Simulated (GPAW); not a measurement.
# GaN with and without local fields

GaN, cubic, space group F4̄3m (No. 216), with a = 4.507 Å. The response was computed with PBE in GPAW, in the random-phase approximation with local fields, on a mesh of 12 × 12 × 12 k-points, with Lorentzian lines of 0.40 eV full width, widened afterwards by a Gaussian of 0.48 eV to dampen the ripples of the k-mesh.

An outer field makes the electrons answer unevenly within the cell, and that unevenness acts back on them. Leaving it out gives the dashed curve.

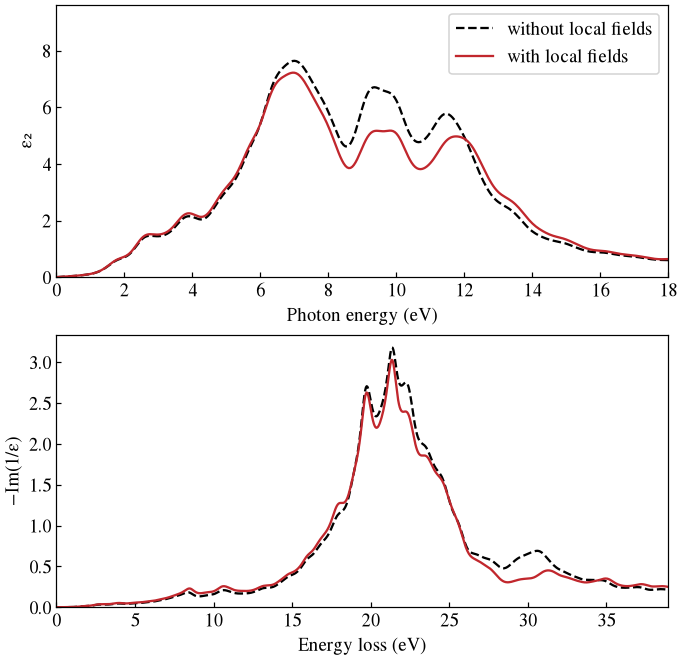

Local fields take the electrons' dielectric constant ε∞ from 5.92 to 5.71, a change of −3.5 %. Over the range shown they shrink the area under ε₂ by 6 %. The tallest peak of ε₂ stays near 7.0 eV while its height goes from 7.64 to 7.22. In the loss function the tallest peak is 3.03 high at 21.4 eV with them, 3.18 at 21.4 eV without.

Small bumps, above all near the onset, can be left over from the k-mesh. The attraction between electron and hole is left out; it would move strength to lower energies. Since PBE tends to underestimate gaps, a measured spectrum probably starts at higher energy, and what the run absorbs below the true gap is an error of the functional.

Measured cost: 10 s on 4 MPI ranks of Intel Xeon Platinum 8488C (Sapphire Rapids), shared host (GPAW, whole script, PBE, GaN, 2 atoms, k-mesh 12×12×12, cutoff 600 eV, screening cutoff 50 eV).
